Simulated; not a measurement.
# H_i (bond centre, by O) (+1) in a 80-atom cell of Al2O3 (R-3c)

Aim: the structure, spin and electronic states of H_i (bond centre, by O) in Al2O3 (R-3c) with charge +1. The model is a cell of 80 host atoms with 1 H put in.

Main program and level: unnamed code; plane-wave PAW DFT, PBEsol; relaxation and single points of a defect supercell at fixed charge in a uniform background.

**1. Set-up**

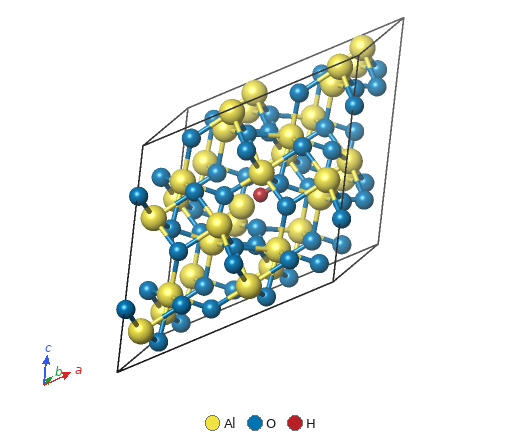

The starting structure, seen slightly off an axis (aluminium yellow, oxygen blue, hydrogen red). Some periodic images of atoms are drawn too.

The cell holds 81 atoms: 32 Al, 48 O and 1 H. Its edges and angles: a = 10.280 Å, b = 10.280 Å, c = 10.280 Å, α = 55.3°, β = 55.3°, γ = 55.3°. It derives from Al2O3 (space group R-3c). Nearest the centre at fractional (0.526, 0.352, 0.449): H81 at 0.00 Å, Al2 at 0.93 Å, O49 at 0.93 Å, O18 at 2.13 Å, O47 at 2.19 Å, O26 at 2.24 Å, Al53 at 2.24 Å, O20 at 2.24 Å. The cell carries charge +1.

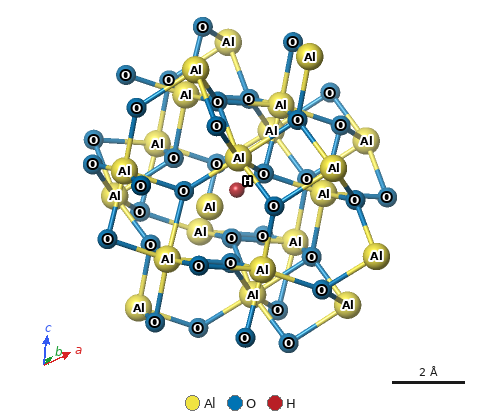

The atoms within 5 Å of the centre.

Screening for the image-charge correction: ε∞ = (3.30, 3.30, 3.26), ε0 = (9.72, 9.72, 11.81), computed on the host (DFPT, PBEsol).

The cell's shortest repeat is 9.5 Å.

**2. Relaxation, PBEsol**

Each atom starts 0.05 Å or so off its site in a random direction. Forces are taken at one point at (¼, ¼, ¼). The cell holds 1 electron fewer than the neutral one, with a uniform background that keeps it neutral on the whole.

File qp1.relax/input.yaml:

```yaml
crystal:
  lattice:
    - [4.77386743, 2.75619364, 8.67653806]
    - [-4.77386743, 2.75619364, 8.67653806]
    - [0.0, -5.51238729, 8.67653806]
  atoms:
    - { symbol: Al, position: [0.32396044, 0.32396044, 0.32396044] }
    - { symbol: Al, position: [0.42603956, 0.42603956, 0.42603956] }
    - { symbol: Al, position: [0.07396044, 0.07396044, 0.07396044] }
    - { symbol: Al, position: [0.17603956, 0.17603956, 0.17603956] }
    - { symbol: O, position: [0.22207012, 0.02792988, 0.375] }
    - { symbol: O, position: [0.47207012, 0.125, 0.27792988] }
    - { symbol: O, position: [0.02792988, 0.375, 0.22207012] }
    - { symbol: O, position: [0.375, 0.22207012, 0.02792988] }
    - { symbol: O, position: [0.125, 0.27792988, 0.47207012] }
    - { symbol: O, position: [0.27792988, 0.47207012, 0.125] }
    - { symbol: Al, position: [0.32396044, 0.32396044, 0.82396044] }
    - { symbol: Al, position: [0.42603956, 0.42603956, 0.92603956] }
    - { symbol: Al, position: [0.07396044, 0.07396044, 0.57396044] }
    - { symbol: Al, position: [0.17603956, 0.17603956, 0.67603956] }
    - { symbol: O, position: [0.22207012, 0.02792988, 0.875] }
    - { symbol: O, position: [0.47207012, 0.125, 0.77792988] }
    - { symbol: O, position: [0.02792988, 0.375, 0.72207012] }
    - { symbol: O, position: [0.375, 0.22207012, 0.52792988] }
    - { symbol: O, position: [0.125, 0.27792988, 0.97207012] }
    - { symbol: O, position: [0.27792988, 0.47207012, 0.625] }
    - { symbol: Al, position: [0.32396044, 0.82396044, 0.32396044] }
    - { symbol: Al, position: [0.42603956, 0.92603956, 0.42603956] }
    - { symbol: Al, position: [0.07396044, 0.57396044, 0.07396044] }
    - { symbol: Al, position: [0.17603956, 0.67603956, 0.17603956] }
    - { symbol: O, position: [0.22207012, 0.52792988, 0.375] }
    - { symbol: O, position: [0.47207012, 0.625, 0.27792988] }
    - { symbol: O, position: [0.02792988, 0.875, 0.22207012] }
    - { symbol: O, position: [0.375, 0.72207012, 0.02792988] }
    - { symbol: O, position: [0.125, 0.77792988, 0.47207012] }
    - { symbol: O, position: [0.27792988, 0.97207012, 0.125] }
    - { symbol: Al, position: [0.32396044, 0.82396044, 0.82396044] }
    - { symbol: Al, position: [0.42603956, 0.92603956, 0.92603956] }
    - { symbol: Al, position: [0.07396044, 0.57396044, 0.57396044] }
    - { symbol: Al, position: [0.17603956, 0.67603956, 0.67603956] }
    - { symbol: O, position: [0.22207012, 0.52792988, 0.875] }
    - { symbol: O, position: [0.47207012, 0.625, 0.77792988] }
    - { symbol: O, position: [0.02792988, 0.875, 0.72207012] }
    - { symbol: O, position: [0.375, 0.72207012, 0.52792988] }
    - { symbol: O, position: [0.125, 0.77792988, 0.97207012] }
    - { symbol: O, position: [0.27792988, 0.97207012, 0.625] }
    - { symbol: Al, position: [0.82396044, 0.32396044, 0.32396044] }
    - { symbol: Al, position: [0.92603956, 0.42603956, 0.42603956] }
    - { symbol: Al, position: [0.57396044, 0.07396044, 0.07396044] }
    - { symbol: Al, position: [0.67603956, 0.17603956, 0.17603956] }
    - { symbol: O, position: [0.72207012, 0.02792988, 0.375] }
    - { symbol: O, position: [0.97207012, 0.125, 0.27792988] }
    - { symbol: O, position: [0.52792988, 0.375, 0.22207012] }
    - { symbol: O, position: [0.875, 0.22207012, 0.02792988] }
    - { symbol: O, position: [0.625, 0.27792988, 0.47207012] }
    - { symbol: O, position: [0.77792988, 0.47207012, 0.125] }
    - { symbol: Al, position: [0.82396044, 0.32396044, 0.82396044] }
    - { symbol: Al, position: [0.92603956, 0.42603956, 0.92603956] }
    - { symbol: Al, position: [0.57396044, 0.07396044, 0.57396044] }
    - { symbol: Al, position: [0.67603956, 0.17603956, 0.67603956] }
    - { symbol: O, position: [0.72207012, 0.02792988, 0.875] }
    - { symbol: O, position: [0.97207012, 0.125, 0.77792988] }
    - { symbol: O, position: [0.52792988, 0.375, 0.72207012] }
    - { symbol: O, position: [0.875, 0.22207012, 0.52792988] }
    - { symbol: O, position: [0.625, 0.27792988, 0.97207012] }
    - { symbol: O, position: [0.77792988, 0.47207012, 0.625] }
    - { symbol: Al, position: [0.82396044, 0.82396044, 0.32396044] }
    - { symbol: Al, position: [0.92603956, 0.92603956, 0.42603956] }
    - { symbol: Al, position: [0.57396044, 0.57396044, 0.07396044] }
    - { symbol: Al, position: [0.67603956, 0.67603956, 0.17603956] }
    - { symbol: O, position: [0.72207012, 0.52792988, 0.375] }
    - { symbol: O, position: [0.97207012, 0.625, 0.27792988] }
    - { symbol: O, position: [0.52792988, 0.875, 0.22207012] }
    - { symbol: O, position: [0.875, 0.72207012, 0.02792988] }
    - { symbol: O, position: [0.625, 0.77792988, 0.47207012] }
    - { symbol: O, position: [0.77792988, 0.97207012, 0.125] }
    - { symbol: Al, position: [0.82396044, 0.82396044, 0.82396044] }
    - { symbol: Al, position: [0.92603956, 0.92603956, 0.92603956] }
    - { symbol: Al, position: [0.57396044, 0.57396044, 0.57396044] }
    - { symbol: Al, position: [0.67603956, 0.67603956, 0.67603956] }
    - { symbol: O, position: [0.72207012, 0.52792988, 0.875] }
    - { symbol: O, position: [0.97207012, 0.625, 0.77792988] }
    - { symbol: O, position: [0.52792988, 0.875, 0.72207012] }
    - { symbol: O, position: [0.875, 0.72207012, 0.52792988] }
    - { symbol: O, position: [0.625, 0.77792988, 0.97207012] }
    - { symbol: O, position: [0.77792988, 0.97207012, 0.625] }
    - { symbol: H, position: [0.525524, 0.35206, 0.448988] }
  host:
    repeats: [2, 2, 2]
    atoms:
      - { symbol: Al, position: [0.64792089, 0.64792089, 0.64792089] }
      - { symbol: Al, position: [0.85207911, 0.85207911, 0.85207911] }
      # ... 8 more atoms of the perfect host
total_charge: 1
basis:
  ecutwfc: 420
  xc_grid: 2
hamiltonian:
  xc: pbesol
kpoints:
  mp_grid: { grid: [1, 1, 1], shift: [0.25, 0.25, 0.25] }
scf:
  occupations: { method: fixed }
  max_iter: 80
output:
  forces: true
  charged_corrections:
    epsilon: [3.3, 3.3, 3.26]
    static_epsilon: [9.72, 9.72, 11.81]
    defect_position: [0.525524, 0.35206, 0.448988]
relax:
  f_tol: 0.02
  max_steps: 80
  random_displacement: { amplitude: 0.05, seed: 3671 }
checkpoint:
  write: "../qp1.relax.run"
  compress: false
  write_wavefunctions: true
  write_every: 100000
```

Started as:

```bash
> dft run input.yaml --threads 8 --pin off --max-ram 22609MiB --backend cpu --events-out ev --progress --plain --runs-dir out
```

Numbers of over 12 decimals in the logs are rounded to 6 here.

The log of the run:

```text
[... repeated set-up lines and file paths are left out, and long positions are rounded to six places ...]
Engine: dft, aarch64-unknown-linux-gnu
Pseudopotentials: kind: paw
Pseudopotential: Al, paw, valence charge 3, recommended cutoff 420 eV (normal), Al.paw
Pseudopotential: O, paw, valence charge 6, recommended cutoff 420 eV (normal), O.paw
Pseudopotential: H, paw, valence charge 1, recommended cutoff 420 eV (normal), H.paw
Functional definition: PBEsol
  exchange = pbesol_x
  correlation = pbesol_c
Crystal: 81 atoms, lattice volume = 684.980 Å³
Basis set: ecut = 420 eV, 13367 PW (Γ), exchange–correlation on 144×144×144 points (8 copies of the dense FFT grid, shifted against one another)
Bands: 273, of which v1, the nominal top of the filled ones, is band 192 counted from 1 (191 counted from 0)
Symmetry: 1 space group operations
k-points: 1
Non-local potential: Al, projectors of the file, l = 0: 2, l = 1: 2, l = 2: 1
Non-local potential: O, projectors of the file, l = 0: 2, l = 1: 2, l = 2: 1
Non-local potential: H, projectors of the file, l = 0: 2, l = 1: 1
PAW form: soft (Blöchl's): semilocal exchange-correlation on the pseudo side does not see the compensation charge
PAW frozen core: Al, regenerated for the run's functional, and the local potential with it (the file was generated under x = pbe(κ = 0.804, μ = 0.219515), c = pbe(β = 0.066725))
PAW frozen core: O, regenerated for the run's functional, and the local potential with it (the file was generated under x = pbe(κ = 0.804, μ = 0.219515), c = pbe(β = 0.066725))
PAW one-centre angular grid: Al, 110 points (default); XC on 64 Gauss nodes
PAW one-centre angular grid: O, 110 points (default); XC on 64 Gauss nodes
PAW one-centre angular grid: H, 110 points (default); XC on 64 Gauss nodes
Initial density: superposition of atomic densities (neutral atoms scaled as one to the charged cell's electrons: chi_scale 0, normalization atom), corrected by the library's trained network
Initial wavefunctions: pseudopotential atomic-orbital guess
Functional: x = pbesol(κ = 0.804, μ = 0.123457), c = pbesol(β = 0.046)
SCF iter   1: F=—  HF=-43843.440679 eV  |F-HF|=—  |Δ(HF+E_count)|=         —  Δρ=1.55e-2  dr2=2.06e0  ethr=1.77e-3  ⟨swp⟩=6.0  Hψ=890  notcnv=0  defer=79
preconditioner: auto → Resta (q_TF=auto, 2.477 Å⁻¹)  ε∞=3.5  [insulator: Δε(μ)=5.881 eV  Ē_g=17.432 eV  n_scr=174 (ndim 8)  ℏωp=27.8 eV  f_vac=0.000  ε∞_Penn≈3.5]
SCF iter   2: F=—  HF=-43842.812569 eV  |F-HF|=—  |Δ(HF+E_count)|=   6.28e-1  Δρ=5.26e-3  dr2=2.75e-1  ethr=5.37e-4  ⟨swp⟩=4.0  Hψ=478  notcnv=0  defer=79
SCF iter   3: F=—  HF=-43842.718459 eV  |F-HF|=—  |Δ(HF+E_count)|=   9.41e-2  Δρ=2.17e-3  dr2=4.97e-2  ethr=7.16e-5  ⟨swp⟩=4.0  Hψ=478  notcnv=0  defer=79
SCF iter   4: F=—  HF=-43842.699450 eV  |F-HF|=—  |Δ(HF+E_count)|=   1.90e-2  Δρ=7.33e-4  dr2=2.66e-3  ethr=1.29e-5  ⟨swp⟩=4.0  Hψ=398  notcnv=0  defer=79
SCF iter   5: F=—  HF=-43842.699336 eV  |F-HF|=—  |Δ(HF+E_count)|=   1.15e-4  Δρ=3.62e-4  dr2=6.34e-4  ethr=6.93e-7  ⟨swp⟩=2.0  Hψ=475  notcnv=0  defer=79
SCF iter   6: F=—  HF=-43842.699169 eV  |F-HF|=—  |Δ(HF+E_count)|=   1.67e-4  Δρ=7.15e-5  dr2=2.01e-5  ethr=1.65e-7  ⟨swp⟩=3.0  Hψ=389  notcnv=0  defer=79
SCF iter   7: F=-43842.699168 eV  HF=-43842.699170 eV  |F-HF|=1.62e-6  |Δ(HF+E_count)|=   8.78e-7  Δρ=2.25e-5  dr2=2.52e-6  ethr=2.60e-9  ⟨swp⟩=4.0  Hψ=805  notcnv=0
SCF 1 converged in 7 iterations: F = -43842.699168 eV  dr2 = 2.52e-6
  greatest PAW one-centre occupation: 0.870 electrons in one spin orbital (limit 2), on the O atom at site 48 (counted from 0), in its partial waves of l = 0
relax step   1: F+E_penalty+E_count = -43842.69916824 eV  Δ(F+E_penalty+E_count) = +0.000e0 eV  max|allowed force component| = 3.383e1 eV/Å  Δτ_max = 0.0000 Å  (7 SCF iters, dr2 threshold 1.00e-5 eV, accepted)
[... the SCF cycles and remarks between the steps are left out from here to the last step ...]
relax step   2: F+E_penalty+E_count = -43849.05039667 eV  Δ(F+E_penalty+E_count) = -6.351e0 eV  max|allowed force component| = 1.582e1 eV/Å  Δτ_max = 0.1129 Å  (6 SCF iters, dr2 threshold 1.00e-4 eV, accepted)
relax step   3: F+E_penalty+E_count = -43852.23242947 eV  Δ(F+E_penalty+E_count) = -3.182e0 eV  max|allowed force component| = 6.070e0 eV/Å  Δτ_max = 0.1731 Å  (6 SCF iters, dr2 threshold 1.00e-4 eV, accepted)
relax step   4: F+E_penalty+E_count = -43853.28674119 eV  Δ(F+E_penalty+E_count) = -1.054e0 eV  max|allowed force component| = 3.761e0 eV/Å  Δτ_max = 0.2000 Å  (5 SCF iters, dr2 threshold 1.00e-4 eV, accepted)
relax step   5: F+E_penalty+E_count = -43853.85001742 eV  Δ(F+E_penalty+E_count) = -5.633e-1 eV  max|allowed force component| = 2.291e0 eV/Å  Δτ_max = 0.1930 Å  (5 SCF iters, dr2 threshold 1.00e-4 eV, accepted)
relax step   6: F+E_penalty+E_count = -43854.15089427 eV  Δ(F+E_penalty+E_count) = -3.009e-1 eV  max|allowed force component| = 1.681e0 eV/Å  Δτ_max = 0.2000 Å  (5 SCF iters, dr2 threshold 1.00e-4 eV, accepted)
relax step   7: F+E_penalty+E_count = -43854.44827073 eV  Δ(F+E_penalty+E_count) = -2.974e-1 eV  max|allowed force component| = 1.340e0 eV/Å  Δτ_max = 0.1950 Å  (5 SCF iters, dr2 threshold 1.00e-4 eV, accepted)
relax step   8: F+E_penalty+E_count = -43854.70166992 eV  Δ(F+E_penalty+E_count) = -2.534e-1 eV  max|allowed force component| = 1.279e0 eV/Å  Δτ_max = 0.1952 Å  (5 SCF iters, dr2 threshold 1.00e-4 eV, accepted)
relax step   9: F+E_penalty+E_count = -43854.94234713 eV  Δ(F+E_penalty+E_count) = -2.407e-1 eV  max|allowed force component| = 1.159e0 eV/Å  Δτ_max = 0.2000 Å  (5 SCF iters, dr2 threshold 1.00e-4 eV, accepted)
relax step  10: F+E_penalty+E_count = -43855.14369808 eV  Δ(F+E_penalty+E_count) = -2.014e-1 eV  max|allowed force component| = 4.927e-1 eV/Å  Δτ_max = 0.2000 Å  (5 SCF iters, dr2 threshold 1.00e-4 eV, accepted)
relax step  11: F+E_penalty+E_count = -43855.21767806 eV  Δ(F+E_penalty+E_count) = -7.398e-2 eV  max|allowed force component| = 2.565e-1 eV/Å  Δτ_max = 0.2000 Å  (5 SCF iters, dr2 threshold 4.39e-5 eV, accepted)
relax step  12: F+E_penalty+E_count = -43855.24780702 eV  Δ(F+E_penalty+E_count) = -3.013e-2 eV  max|allowed force component| = 1.599e-1 eV/Å  Δτ_max = 0.2000 Å  (5 SCF iters, dr2 threshold 1.19e-5 eV, accepted)
relax step  13: F+E_penalty+E_count = -43855.26598607 eV  Δ(F+E_penalty+E_count) = -1.818e-2 eV  max|allowed force component| = 4.059e-1 eV/Å  Δτ_max = 0.1952 Å  (6 SCF iters, dr2 threshold 6.93e-6 eV, accepted)
relax step  14: F+E_penalty+E_count = -43855.27242846 eV  Δ(F+E_penalty+E_count) = -6.442e-3 eV  max|allowed force component| = 2.406e-2 eV/Å  Δτ_max = 0.0320 Å  (4 SCF iters, dr2 threshold 6.40e-5 eV, accepted)
relax step  15: F+E_penalty+E_count = -43855.27242958 eV  Δ(F+E_penalty+E_count) = -1.127e-6 eV  max|allowed force component| = 2.431e-2 eV/Å  Δτ_max = 0.0000 Å  (4 SCF iters, accepted)
SCF iter   1: F=—  HF=-43855.272193 eV  |F-HF|=—  |Δ(HF+E_count)|=         —  Δρ=2.67e-4  dr2=3.69e-4  ethr=6.88e-7  ⟨swp⟩=5.0  Hψ=535  notcnv=0  defer=79
SCF iter   2: F=—  HF=-43855.272110 eV  |F-HF|=—  |Δ(HF+E_count)|=   8.33e-5  Δρ=1.40e-4  dr2=9.97e-5  ethr=9.61e-8  ⟨swp⟩=2.0  Hψ=396  notcnv=0  defer=79
SCF iter   3: F=—  HF=-43855.272615 eV  |F-HF|=—  |Δ(HF+E_count)|=   5.04e-4  Δρ=4.91e-5  dr2=1.26e-5  ethr=2.60e-8  ⟨swp⟩=2.0  Hψ=388  notcnv=0  defer=78
SCF iter   4: F=—  HF=-43855.272611 eV  |F-HF|=—  |Δ(HF+E_count)|=   3.17e-6  Δρ=1.19e-5  dr2=7.08e-7  ethr=3.28e-9  ⟨swp⟩=2.0  Hψ=388  notcnv=0  defer=78
SCF iter   5: F=-43855.272611 eV  HF=-43855.272611 eV  |F-HF|=6.32e-8  |Δ(HF+E_count)|=   1.09e-7  Δρ=4.26e-6  dr2=8.39e-8  ethr=2.60e-11  ⟨swp⟩=5.0  Hψ=880  notcnv=0
SCF 16 converged in 5 iterations: F = -43855.272611 eV  dr2 = 8.39e-8
relax step  16: F+E_penalty+E_count = -43855.27261120 eV  Δ(F+E_penalty+E_count) = -1.816e-4 eV  max|allowed force component| = 1.873e-2 eV/Å  Δτ_max = 0.0078 Å  (5 SCF iters, accepted)
NSCF: frozen V_eff on 1 k-points
the band table was solved once a step of the walk had ended and its energy, with any forces and stress, was formed, with the checks that follow a solve (1379 applications of the Hamiltonian). They found nothing against the state; [...]
SCF converged after 5 iterations
Free energy (F): -43855.272611 eV
Harris-Foulkes:  -43855.272611 eV  (|F-HF|=6.32e-8)
Internal energy: -43855.272611 eV  (E = F + TS)
E sigma→0 (E₀):  -43855.272611 eV
Fermi energy:    7.528192 eV
--- Per-component energies (eV) ---
  E_band       = 461.119178
  E_kinetic    = 9428.423622
  E_local      = -15839.965320  (includes V_loc(G=0)·N_el)
  E_nonlocal   = 2611.735064
  E_hartree    = 5833.205461
  E_xc         = -4846.732297
  E_vxc        = -5540.978309  (∫ρ·V_xc dr)
  E_paw        = -21894.357267  (= ΣΔE_a)
  E_vpaw       = -1864.635288  (= ΣTr[D̂ρ^β])
  E_aug_tail   = 0.120022  (compensation charges beyond the density's cutoff)
  E_ewald      = -19150.008164
  E_core_change = 2.306268  (= ΣΔE_core)
  E_smearing   = -0.000000  (= −TS)
  E_closure    = 0.000000  (closes the sum)
  E_deformation_potential = 18.625975  (in the stress; not in F)
  Σ components = -43855.272611   (vs F -43855.272611, Δ=0.00e0)
--- Forces (eV/Å), atoms counted from 1 ---
  atom   1  Al     0.00012108    -0.00149758     0.00248233
  atom   2  Al     0.01222786    -0.00108446     0.00621088
  [... 15 atoms left out ...]
  atom  18  O     -0.00025964    -0.00273725    -0.00287713
  [... 1 atom left out ...]
  atom  20  O     -0.00453436     0.00082338    -0.00117150
  [... 5 atoms left out ...]
  atom  26  O     -0.00261484     0.00236485     0.00091907
  [... 14 atoms left out ...]
  atom  41  Al    -0.00701585    -0.01098953    -0.00263642
  [... 5 atoms left out ...]
  atom  47  O     -0.00005675     0.00222367    -0.00090587
  [... 1 atom left out ...]
  atom  49  O      0.01873471    -0.00550036    -0.01870956
  [... 3 atoms left out ...]
  atom  53  Al    -0.01264106     0.01196369     0.01406257
  atom  54  Al    -0.00719089     0.01071487    -0.00206917
  [... 26 atoms left out ...]
  atom  81  H     -0.01168595    -0.00252660     0.00940029
  max |Σ_I F_I| component: 2.17e-5 eV/Å
--- Charged-cell corrections in eV (Makov–Payne, q = +1.000 e, ε = [9.720, 9.720, 11.810]) ---
  F (periodic)     = -43855.272611  (uncorrected; the corrections below are reported, never added to it)
  E_corr1          = +0.227441  (monopole, q²α_M/2ε̄L, of the cell on which ε is isotropic)
  F Makov-Payne    = -43855.045170  (F + E_corr1; no measured alignment; for a localised charge, not one spread in a band: unchecked)
  no potential alignment in this run, which stands beside a crystal: run the host's input off dft write-host-input, and read the two finished runs by dft place-levels (neither reads a slab, a wire or a sheet, whose cell leaves a vacuum)
--- Band table (eV) ---
  k-point 0: bands = ["-12.2422", "-11.3541", "-10.8999", "-10.5426", [... 265 left out ...] "20.6175", "20.6372", "20.6878", "20.7155"]
--- Relaxed structure (16 steps of the walk, 16 accepted, 0 SCFs on fresh bases) ---
  F+E_penalty+E_count = -43855.27261120 eV   max|allowed force component| = 1.873e-2 eV/Å
  atoms:
    - { symbol: Al, position: [0.320955, 0.321830, 0.321448] }
    - { symbol: Al, position: [0.411398, 0.433993, 0.416882] }
    [... 15 atoms left out ...]
    - { symbol: O, position: [0.374502, 0.222652, 0.526211] }
    [... 1 atom left out ...]
    - { symbol: O, position: [0.278867, 0.471109, 0.621306] }
    [... 5 atoms left out ...]
    - { symbol: O, position: [0.469333, 0.625615, 0.276401] }
    [... 14 atoms left out ...]
    - { symbol: Al, position: [0.833808, 0.327006, 0.315250] }
    [... 5 atoms left out ...]
    - { symbol: O, position: [0.524651, 0.376403, 0.220457] }
    [... 1 atom left out ...]
    - { symbol: O, position: [0.617431, 0.299268, 0.465096] }
    [... 3 atoms left out ...]
    - { symbol: Al, position: [0.568049, 0.068414, 0.579599] }
    - { symbol: Al, position: [0.685276, 0.160737, 0.688028] }
    [... 26 atoms left out ...]
    - { symbol: H, position: [0.567924, 0.373630, 0.530050] }
```

Run time: 72 s. Hardware: 8 threads of Arm Neoverse V2, shared host; peak memory 1.4 GiB; 8.3 min of CPU time.

(Part 1 of 2 ends here.)

[Logs are printed without paths, hosts, clocks, repeated set-up lines and the standing remarks that a program may print on its own settings, such as how far it seeks lower states.]

[Hosts, paths, dates, database ids (printed as entryN), source tags and the programs' standing remarks are cut or masked in the printed files.]

[A defect's name tells the site on which it was built; relaxed atoms can leave that site.]

[For some hosts the program warned that the k-mesh of the response run may be too coarse for force constants and the static dielectric constant; such warnings are not shown here.]
